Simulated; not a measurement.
# Optical absorption of BN by LDA, r²SCAN and PBE

Qingsongite (BN), cubic, space group F4̄3m (No. 216), with a = 3.615 Å. The same cell was run with LDA, r²SCAN and PBE on 12 × 12 × 12 k-points, from independent transitions between the bands. The plot shows ε₂.

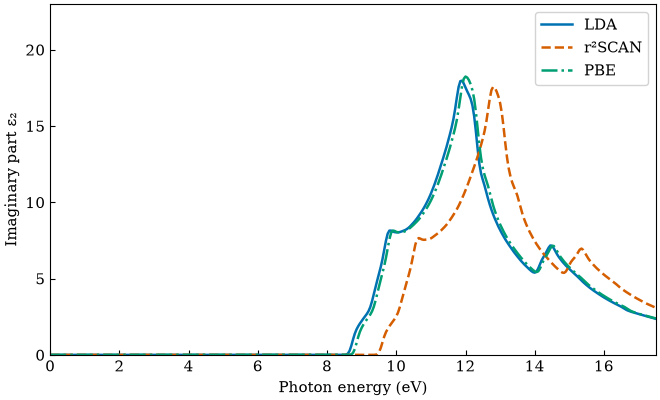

| functional | smallest vertical gap (eV) | ε∞ | one peak of ε₂ (eV) |
| --- | --- | --- | --- |
| LDA | 8.70 | 4.75 | 11.9 |
| r²SCAN | 9.56 | 4.42 | 12.8 |
| PBE | 8.83 | 4.71 | 12.0 |

r²SCAN opens the widest vertical gap, 9.56 eV, 0.86 eV more than LDA, and has the lowest ε∞. Moved up by 0.85 eV, the curve of LDA stays within 9 % of the tallest peak from that of r²SCAN. Small bumps can be left over from the k-mesh. The attraction between electron and hole is left out; it would move strength to lower energies. Local fields are left out. With LDA the smallest gap of all, 4.46 eV on the mesh, is indirect; the weak absorption that sets in there needs phonons and is missing here. All of these functionals as a rule give too small a gap.

Unless a measurement is named, the values are calculated.

Wall times of the underlying runs (SCF and optical response, BN, 2 atoms, k-mesh 11×11×11, dense mesh 12×12×12), all on 4 threads of AMD EPYC 9R14 (Zen 4), shared host:

| level | cutoff | wall time |
| --- | --- | --- |
| PBE | 420 eV | 1.9 s |
| LDA | 420 eV | 1.8 s |
| r2SCAN | 500 eV | 2.3 s |
